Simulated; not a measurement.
System: Si on a slab of content P.

The given structure:
```yaml
crystal:
  lattice:
    - [3.32250, 0.00000, 0.00000]
    - [0.00000, 4.16690, 0.00000]
    - [0.00000, 0.00000, 24.26410]
  atoms:
    - { symbol: P, position: [0.50000, 0.92810, 0.35031] }
    - { symbol: P, position: [0.00000, 0.57190, 0.35031] }
    - { symbol: P, position: [0.50000, 0.07190, 0.43968] }
    - { symbol: P, position: [0.00000, 0.42810, 0.43968] }
    - { symbol: P, position: [0.00000, 0.92782, 0.55997] }
    - { symbol: P, position: [0.50000, 0.57218, 0.55997] }
    - { symbol: P, position: [0.00000, 0.07324, 0.64913] }
    - { symbol: P, position: [0.50000, 0.42676, 0.64913] }
```

Method: adsorption at several starting sites on a slab cut from the named crystal, one adsorbate a surface cell, the lower planes held, the adsorption energy counts from the clean slab and the free, spin-polarised adsorbate, negative where bound, plane waves with PAW datasets, Γ-centred k mesh. Level: PBE with D3(BJ), no spin polarisation.

| setting | value |
| --- | --- |
| crystal formula | P |
| crystal space group number | 64 |
| Miller index h | 0 |
| Miller index k | 1 |
| Miller index l | 0 |
| top plane | P |
| bottom plane | P |
| planes | 4 |
| surface cell | (1, 1) |
| slab thickness as cut | 7.26 Å |
| vacuum | 17 Å |
| surface area | 13.85 Å² |
| wave cutoff | 420 eV |
| k mesh | 9×7×1 |
| occupations | Gaussian |
| smearing width | 0.1 eV |
| boundary | dipole corrected |
| adsorbate | Si |

Sites are named by a rule of distances and placed in fractions of the cell vectors a and b; the slab's top layers relax too; key: 1 = top site at (0.00, 0.07); 2 = hollow site at (0.50, 0.86); 3 = bridge site at (0.25, 0.75).

Describe the result: the adsorption energy of each starting site.

The adsorbate slid sideways from no. 1 (by 1.5 Å). Among these starts the lowest are no. 1 and no. 2, which are equal within what the calculation resolves; no. 3 is 0.259 eV higher.

```csv
starting site,adsorption energy (eV),height over highest slab atom (Å),lateral move (Å),dipole change (e Å)
no. 1,-3.656,1.324,1.48,-0.016
no. 2,-3.656,1.328,0.30,-0.016
no. 3,-3.397,1.715,0.00,0.007
```

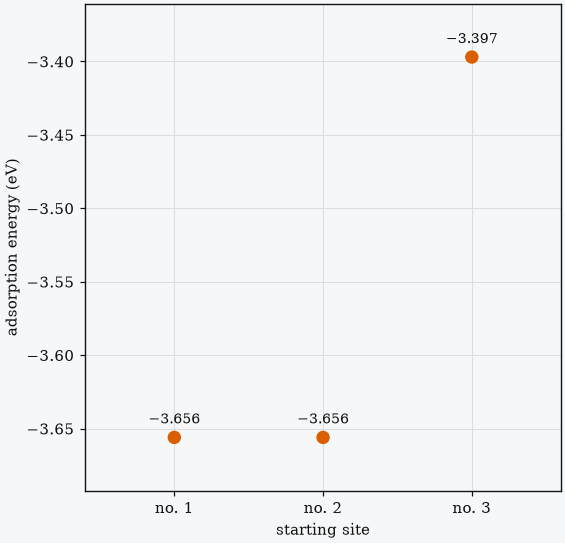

Caveats: a crossing between the sampled k points may be missed; odd k mesh can miss points on the zone edge; xc potential rough in thin density.

Run times: 4 timed runs behind this (PBE+D3(BJ) relaxation; inputs of 8 to 9 atoms) took 1.7 to 5.6 min of wall time each, on one thread of Arm Neoverse N1 or Intel Xeon Platinum 8375C (Ice Lake). Launch command: `dft run input.yaml --threads 1 --pin off --max-ram 2560MiB --backend cpu --events-out ev --progress --plain --runs-dir out`. The hosts were shared with other jobs. The program was a development build.
